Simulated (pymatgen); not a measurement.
# Two forms of K₂MnF₆ told apart by their powder lines

K₂MnF₆ is shown here in two structures: cubic Fm3̄m with a = 8.069 Å, and hexagonal P6₃mc with a = 5.661 Å and c = 9.205 Å; both cells were computed by DFT. Both patterns are computed, not measured: kinematic X-ray intensities for Fe Kα radiation (1.9373 Å) from 0° to 60°, with B factors of 1.5 to 2.0 Å² and neutral spherical atoms. Lines under 1 % of the strongest are left out.

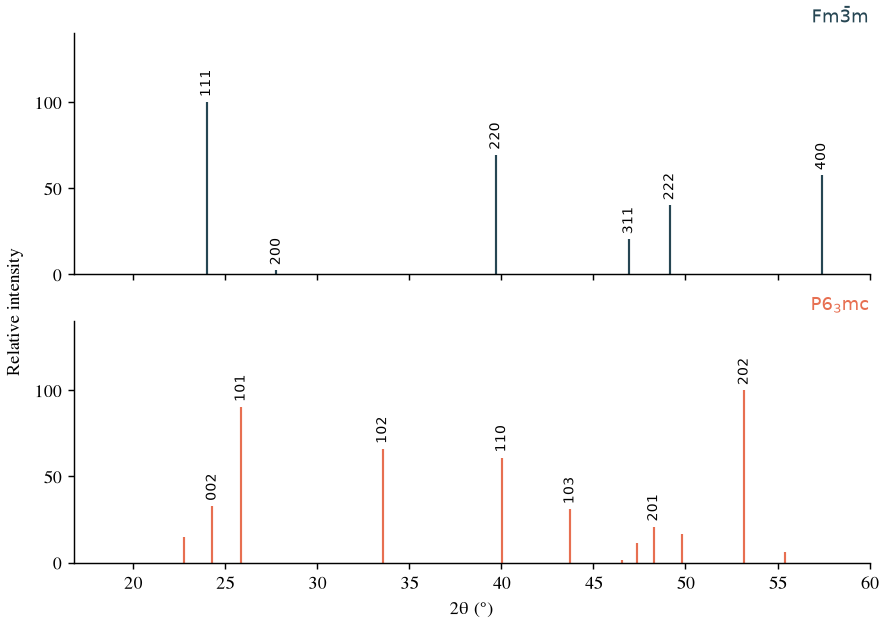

A line at 57.40° (58 %) points to Fm3̄m: P6₃mc has none within 0.6° of it. A line at 53.19° (100 %) points to P6₃mc: Fm3̄m has none within 0.6° of it. The Fm3̄m form takes 14.6 Å³ an atom, the P6₃mc form 14.2 Å³. The simulation doesn't tell which of the two is stable.

Run times and hardware (pymatgen, X-ray powder pattern, K2MnF6): 2 runs, 1.2 to 1.5 s each, on 1 thread of Arm Neoverse V2, shared host.
